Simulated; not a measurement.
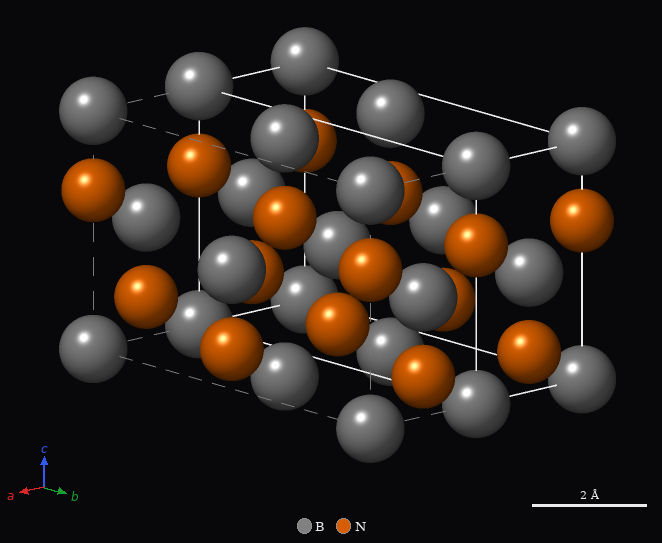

Drawn in the spheres-only manner and seen from a general direction. The drawing covers 2×1×1 cells, and the solid lines enclose one conventional unit cell. Cell: a = 2.505 Å, b = 7.280 Å, c = 4.336 Å, α = 90.00°, β = 90.00°, γ = 90.00°.

Describe the arrangement of the atoms.

This is BN. It belongs to space group Fmm2 (No. 42) and has a face-centred orthorhombic lattice. It has 8 atoms to the cell (4 B, 4 N). Each B atom is coordinated by three N in a trigonal planar arrangement at about 1.4 Å. Around each N lie three B in a trigonal planar arrangement at about 1.4 Å.

The structure was taken from a structure listed in the Materials Project. It was relaxed at fixed volume with DFT PBEsol, scalar-relativistic, plane waves, PAW.

Cost: the PBEsol fixed-volume relaxation behind this (2 atoms in its input) took 1.9 min of wall time on one thread of Intel Xeon at 2.5 GHz (Skylake/Cascade Lake), with a peak memory of 0.39 GiB. The host was shared, and the program was a development build.
